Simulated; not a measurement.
**Molecular dynamics, with input and output: CH₅AlFNO (part 1 of 2)**

System: CH₅AlFNO, SMILES [NH2][AlH][O]CF.
Method: RKS BLYP-d3bjatm/def2-SVP.

The geometry comes from this level: PBE0-D4/def2-TZVP. Figures and captions count atoms from 1; the log counts them from 0 in places.

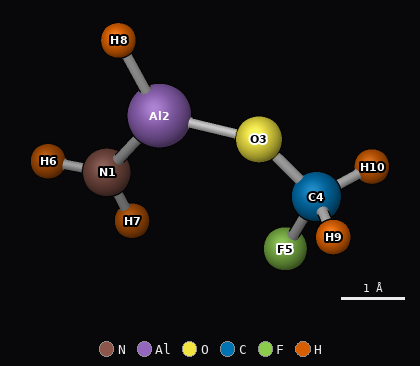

Fig. 1: The input geometry (ball-and-stick view, seen at an oblique angle; atoms are numbered from 1 in the order of the input). Sticks mark near contacts. Bond lengths as drawn: Al–H 1.57 Å, Al–N 1.76 Å, Al–O 1.70 Å, C–F 1.39 Å, C–H 1.10 Å, C–O 1.35 Å and H–N 1.01 Å.

### Summary

- outcome: finished
- mean temperature over the second half: 284 K
- trajectory: 20 steps, 20 fs
- ensemble: nvt_nose_hoover
- temperature in the input: 700 K
- time step: 1 fs
- potential energy (last step): −13961.8014 eV
- mean-field energy (last step): −13961.4662 eV
- dispersion energy (last step): −0.3352 eV
- SCF solution under orbital rotations (last step): stable
- largest force (length of the vector) (last step): 2.963 eV/Å
- dipole moment (last step): 0.78 D
- hardware: 4 threads of Intel Xeon, 15 GiB of memory available, shared host
- wall time: 11 s (CPU time 40 s)
- peak memory: 0.15 GiB

### Remarks

So short a trajectory is not equilibrated. The temperature stays far from the 700 K of the thermostat over the second half: the run isn't equilibrated.

### Input
```yaml
crystal:
  periodic: [false, false, false]
  atoms:
    - {symbol: N, position_ang: [-1.037172, -0.967468, -1.294574]}
    - {symbol: Al, position_ang: [-0.882011, -0.801273, 0.447940]}
    - {symbol: O, position_ang: [0.268262, 0.246047, 1.143097]}
    - {symbol: C, position_ang: [1.214441, 1.093474, 0.681950]}
    - {symbol: F, position_ang: [1.249455, 1.095752, -0.710593]}
    - {symbol: H, position_ang: [-1.695475, -1.567707, -1.762505]}
    - {symbol: H, position_ang: [-0.467974, -0.465676, -1.956848]}
    - {symbol: H, position_ang: [-1.783027, -1.598148, 1.457837]}
    - {symbol: H, position_ang: [2.214127, 0.788183, 1.012565]}
    - {symbol: H, position_ang: [1.002574, 2.125817, 0.984132]}
basis:
  gaussian: {orbitals: def2-SVP}
hamiltonian: {xc: {name: BLYP}, dispersion: d3bjatm}
md: {timestep: 1 fs, n_steps: 20, ensemble: nvt_nose_hoover, temperature: 700, initial_velocities: maxwell_boltzmann, seed: 349}
```

Launched with:
```bash
dft run in.yaml --threads 4 --pin off --events-out ev --progress --plain --max-ram 10444MiB
```

### Output
```
Functional definition: BLYP
  name "BLYP"
  cite "Becke, Phys. Rev. A 38, 3098 (1988) doi:10.1103/PhysRevA.38.3098"
  cite "Lee, Yang & Parr, Phys. Rev. B 37, 785 (1988) doi:10.1103/PhysRevB.37.785"
  parameter beta = 0.0042
  parameter a = 0.04918
  parameter b = 0.132
  parameter c = 0.2533
  parameter d = 0.349
  exchange = b88_x(beta = beta)
  correlation = lyp_c(a = a, b = b, c = c, d = d)
1104 factors; their error is unknown
mean field evaluation 1: about -13946.8599 eV, gradient 8.7e1 eV
mean field evaluation 2: about -13891.2385 eV, gradient 1.6e2 eV
mean field evaluation 4: about -13961.5362 eV, gradient 1.5e1 eV
mean field evaluation 8: about -13961.9921 eV, gradient 2.0e-1 eV
mean field evaluation 16: about -13961.9351 eV, gradient 3.5e-4 eV
mean field -13961.93505194 eV, -513.0916494194 hartree, gradient 2.6e-5 eV, S^2 0.000000; 0 other end points of the search recorded, 0 dependent functions left out
the calculation of the forces begins
reference -13961.93538589 eV, -513.0916616919 hartree; 24, 24 occupied and 75, 75 virtual orbitals, 1104 factors
md step     0: t =     0.00 fs  T =   700.0 K  F+E_penalty+E_count = -13962.27619671 eV  E_kin = 0.723856 eV  conserved = -13961.55234071 eV  (29 SCF iters)
these checks for a lower state are left out or cut short: starts, cluster_reference, orbital_swaps, neighbouring_geometries, increment
1104 factors; their error is unknown
mean field -13961.89627149 eV, -513.0902242639 hartree, gradient 1.7e-5 eV, S^2 0.000000; 0 other end points of the search recorded, 0 dependent functions left out
[... from here on the field's lines of each further geometry are left out, up to the last ...]
md step     1: t =     1.00 fs  T =   664.6 K  F+E_penalty+E_count = -13962.23717597 eV  E_kin = 0.687268 eV  conserved = -13961.54990904 eV  (30 SCF iters, 3 dispersion substeps)
md step     2: t =     2.00 fs  T =   604.2 K  F+E_penalty+E_count = -13962.17110412 eV  E_kin = 0.624741 eV  conserved = -13961.54637235 eV  (30 SCF iters, 3 dispersion substeps)
md step     3: t =     3.00 fs  T =   564.4 K  F+E_penalty+E_count = -13962.12996943 eV  E_kin = 0.583685 eV  conserved = -13961.54631704 eV  (30 SCF iters, 3 dispersion substeps)
md step     4: t =     4.00 fs  T =   550.6 K  F+E_penalty+E_count = -13962.11733492 eV  E_kin = 0.569358 eV  conserved = -13961.54805368 eV  (30 SCF iters, 3 dispersion substeps)
md step     5: t =     5.00 fs  T =   539.3 K  F+E_penalty+E_count = -13962.10662998 eV  E_kin = 0.557641 eV  conserved = -13961.54913250 eV  (30 SCF iters, 3 dispersion substeps)
md step     6: t =     6.00 fs  T =   511.8 K  F+E_penalty+E_count = -13962.07815657 eV  E_kin = 0.529224 eV  conserved = -13961.54916622 eV  (30 SCF iters, 3 dispersion substeps)
md step     7: t =     7.00 fs  T =   468.1 K  F+E_penalty+E_count = -13962.03105793 eV  E_kin = 0.484029 eV  conserved = -13961.54737354 eV  (30 SCF iters, 3 dispersion substeps)
md step     8: t =     8.00 fs  T =   432.1 K  F+E_penalty+E_count = -13961.99174500 eV  E_kin = 0.446813 eV  conserved = -13961.54540993 eV  (30 SCF iters, 3 dispersion substeps)
md step     9: t =     9.00 fs  T =   424.7 K  F+E_penalty+E_count = -13961.98569931 eV  E_kin = 0.439178 eV  conserved = -13961.54715994 eV  (30 SCF iters, 3 dispersion substeps)
md step    10: t =    10.00 fs  T =   423.2 K  F+E_penalty+E_count = -13961.98729003 eV  E_kin = 0.437642 eV  conserved = -13961.55047967 eV  (30 SCF iters, 3 dispersion substeps)
md step    11: t =    11.00 fs  T =   386.3 K  F+E_penalty+E_count = -13961.94914946 eV  E_kin = 0.399466 eV  conserved = -13961.55073305 eV  (31 SCF iters, 3 dispersion substeps)
md step    12: t =    12.00 fs  T =   312.5 K  F+E_penalty+E_count = -13961.86908191 eV  E_kin = 0.323179 eV  conserved = -13961.54717318 eV  (31 SCF iters, 3 dispersion substeps)
md step    13: t =    13.00 fs  T =   250.5 K  F+E_penalty+E_count = -13961.80114186 eV  E_kin = 0.259044 eV  conserved = -13961.54357843 eV  (31 SCF iters, 3 dispersion substeps)
md step    14: t =    14.00 fs  T =   244.8 K  F+E_penalty+E_count = -13961.79654505 eV  E_kin = 0.253099 eV  conserved = -13961.54514496 eV  (31 SCF iters, 3 dispersion substeps)
md step    15: t =    15.00 fs  T =   275.3 K  F+E_penalty+E_count = -13961.83253860 eV  E_kin = 0.284709 eV  conserved = -13961.54979327 eV  (33 SCF iters, 3 dispersion substeps)
md step    16: t =    16.00 fs  T =   283.9 K  F+E_penalty+E_count = -13961.84231047 eV  E_kin = 0.293610 eV  conserved = -13961.55098374 eV  (32 SCF iters, 3 dispersion substeps)
md step    17: t =    17.00 fs  T =   253.4 K  F+E_penalty+E_count = -13961.80722702 eV  E_kin = 0.261991 eV  conserved = -13961.54785984 eV  (33 SCF iters, 3 dispersion substeps)
md step    18: t =    18.00 fs  T =   220.7 K  F+E_penalty+E_count = -13961.77079580 eV  E_kin = 0.228207 eV  conserved = -13961.54554519 eV  (30 SCF iters, 3 dispersion substeps)
md step    19: t =    19.00 fs  T =   219.0 K  F+E_penalty+E_count = -13961.76886711 eV  E_kin = 0.226447 eV  conserved = -13961.54571619 eV  (32 SCF iters, 3 dispersion substeps)
the calculation of the forces begins
reference -13961.46618166 eV, -513.0744187544 hartree; 24, 24 occupied and 75, 75 virtual orbitals, 1104 factors
1104 factors; their error is unknown
mean field evaluation 192: about -13961.5258 eV, gradient 3.3e-2 eV
mean field -13961.46584205 eV, -513.0744062740 hartree, gradient 1.2e-5 eV, S^2 0.000000; 1 other end points of the search recorded, 0 dependent functions left out
the calculation of the forces begins
reference -13961.46618166 eV, -513.0744187544 hartree; 24, 24 occupied and 75, 75 virtual orbitals, 1104 factors
md step    20: t =    20.00 fs  T =   249.7 K  F+E_penalty+E_count = -13961.80106445 eV  E_kin = 0.258200 eV  conserved = -13961.54655691 eV  (30 SCF iters, 3 dispersion substeps)
```

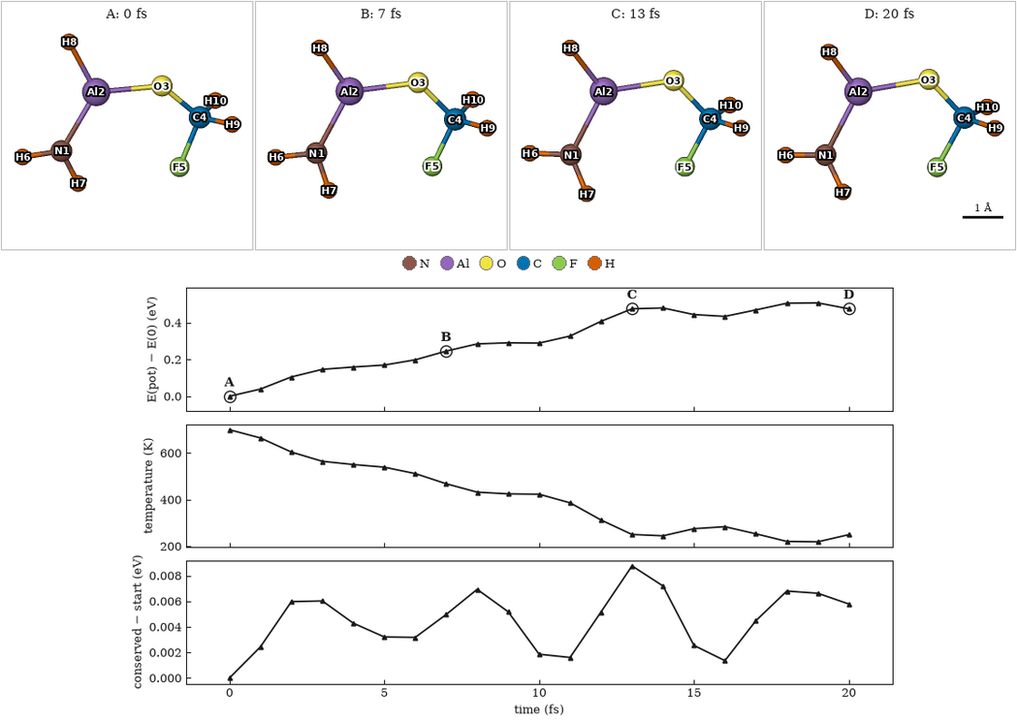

Fig. 2: Frames of the molecular dynamics (ball-and-stick, seen at an oblique angle) above the curves, on which the letters mark them. The trajectory kept here has 21 frames over 20 fs. The temperature starts at 700 K, ranges from 219 to 700 K and averages 284 K over the second half. The potential energy ends 0.475 eV above its first value. The conserved quantity stays within 0.0088 eV. After an unweighted best fit of the last frame on the first, the root-mean-square displacement is 0.22 Å, and H7 has moved furthest (0.40 Å).

```
Total energy: -13961.80140406 eV, -513.0867379503 hartree
Atom 0 at    -0.987361    -0.911936    -1.387175 Å, force     0.775393     0.352597     1.832977 eV/Å
Atom 1 at    -0.890297    -0.824110     0.448830 Å, force     1.961533     1.759818    -1.354732 eV/Å
Atom 2 at     0.272207     0.341654     1.312022 Å, force    -0.407049    -0.508556    -1.290328 eV/Å
Atom 3 at     1.274764     1.074663     0.693513 Å, force     0.033767     0.709759    -0.450259 eV/Å
Atom 4 at     1.147596     1.041317    -0.770167 Å, force     0.175427    -0.159147     1.216077 eV/Å
Atom 5 at    -1.797055    -1.365218    -1.769990 Å, force    -0.503878    -0.546426    -0.669260 eV/Å
Atom 6 at    -0.194038    -0.820957    -2.033003 Å, force    -0.375389     0.238490     0.028421 eV/Å
Atom 7 at    -1.653466    -1.841053     1.241942 Å, force    -0.725787    -0.543997     0.911343 eV/Å
Atom 8 at     2.308072     0.661580     0.935269 Å, force    -0.628408     0.145800    -0.222296 eV/Å
Atom 9 at     1.274729     2.220392     0.927783 Å, force    -0.305609    -1.448338    -0.001944 eV/Å
Dipole moment:    -0.054205    -0.139644    -0.062490 e Å
```

### Trajectory as extended XYZ (Å, eV, eV/Å), 21 frames, from step=0 to step=20
```
10
Properties=species:S:1:pos:R:3:forces:R:3 step=0 time_fs=0.0 energy=-13962.27620 temperature=700.0
N    -1.0372   -0.9675   -1.2946    0.0151   0.0187   0.3006
Al   -0.8820   -0.8013    0.4479   -0.4797  -0.4305   0.1803
O     0.2683    0.2460    1.1431   -0.0222  -0.0099   0.6497
C     1.2144    1.0935    0.6819    0.0307   0.0263  -0.0829
F     1.2495    1.0958   -0.7106    0.0490   0.0269  -0.8059
H    -1.6955   -1.5677   -1.7625   -0.4794  -0.4375  -0.3676
H    -0.4680   -0.4657   -1.9568    0.4114   0.3629  -0.4820
H    -1.7830   -1.5981    1.4578   -0.0576  -0.0509   0.0613
H     2.2141    0.7882    1.0126    0.5960  -0.1170   0.2808
H     1.0026    2.1258    0.9841   -0.0632   0.6109   0.2657
10
Properties=species:S:1:pos:R:3:forces:R:3 step=1 time_fs=1.0 energy=-13962.23718 temperature=664.6
N    -1.0343   -0.9641   -1.2982    0.5451   0.4325  -0.4526
Al   -0.8854   -0.8040    0.4495    0.0669   0.0144  -0.1461
O     0.2686    0.2522    1.1548   -0.0884  -0.1149   0.4369
C     1.2219    1.0980    0.6742   -0.2542  -0.9718  -0.0607
F     1.2446    1.0926   -0.7089    0.0200   0.0680  -1.0611
H    -1.7011   -1.5492   -1.7741   -0.5506  -0.4929  -0.2726
H    -0.4452   -0.4986   -2.0028   -0.0752  -0.0051   0.3001
H    -1.7574   -1.6169    1.4213   -0.3397  -0.2727   0.3774
H     2.2131    0.7794    0.9920    0.8376  -0.1555   0.3972
H     1.0093    2.1010    0.9814   -0.1615   1.4980   0.4815
10
Properties=species:S:1:pos:R:3:forces:R:3 step=2 time_fs=2.0 energy=-13962.17110 temperature=604.2
N    -1.0311   -0.9604   -1.3020    0.7609   0.4981  -1.2806
Al   -0.8888   -0.8066    0.4511    0.5564   0.4266  -0.4398
O     0.2689    0.2583    1.1667   -0.1225  -0.1952   0.2158
C     1.2292    1.1017    0.6663   -0.3636  -1.5636   0.1685
F     1.2398    1.0894   -0.7078   -0.0145   0.1057  -1.2714
H    -1.7121   -1.5353   -1.7882   -0.3647  -0.3220  -0.0152
H    -0.4232   -0.5315   -2.0458   -0.4998  -0.2435   0.9929
H    -1.7351   -1.6382    1.3884   -0.5876  -0.4854   0.6548
H     2.2201    0.7691    0.9753    0.7960  -0.1065   0.4177
H     1.0144    2.0905    0.9832   -0.1607   1.8857   0.5571
10
Properties=species:S:1:pos:R:3:forces:R:3 step=3 time_fs=3.0 energy=-13962.12997 temperature=564.4
N    -1.0274   -0.9564   -1.3068    0.6387   0.2756  -1.8782
Al   -0.8919   -0.8092    0.4524    0.9217   0.7377  -0.6479
O     0.2691    0.2643    1.1788   -0.1219  -0.2471  -0.0111
C     1.2362    1.1041    0.6587   -0.3791  -1.4987   0.6704
F     1.2349    1.0863   -0.7073   -0.0505   0.1332  -1.4233
H    -1.7265   -1.5246   -1.8025   -0.0459  -0.0526   0.3124
H    -0.4060   -0.5668   -2.0794   -0.7107  -0.2829   1.3962
H    -1.7184   -1.6642    1.3617   -0.7406  -0.6239   0.8270
H     2.2347    0.7578    0.9625    0.4988   0.0248   0.3532
H     1.0181    2.0981    0.9904   -0.0105   1.5339   0.4015
10
Properties=species:S:1:pos:R:3:forces:R:3 step=4 time_fs=4.0 energy=-13962.11734 temperature=550.6
N    -1.0232   -0.9522   -1.3129    0.2982  -0.0675  -2.0483
Al   -0.8948   -0.8114    0.4536    1.1206   0.8919  -0.7359
O     0.2693    0.2702    1.1909   -0.0913  -0.2714  -0.2376
C     1.2429    1.1054    0.6515   -0.3672  -0.9751   1.3264
F     1.2300    1.0833   -0.7075   -0.0833   0.1486  -1.5096
H    -1.7414   -1.5144   -1.8139    0.2407   0.1739   0.5890
H    -0.3956   -0.6048   -2.0996   -0.6627  -0.1511   1.4442
H    -1.7087   -1.6962    1.3430   -0.7565  -0.6303   0.8490
H     2.2540    0.7468    0.9531    0.0766   0.1917   0.2439
H     1.0216    2.1203    1.0014    0.2248   0.6894   0.0789
```
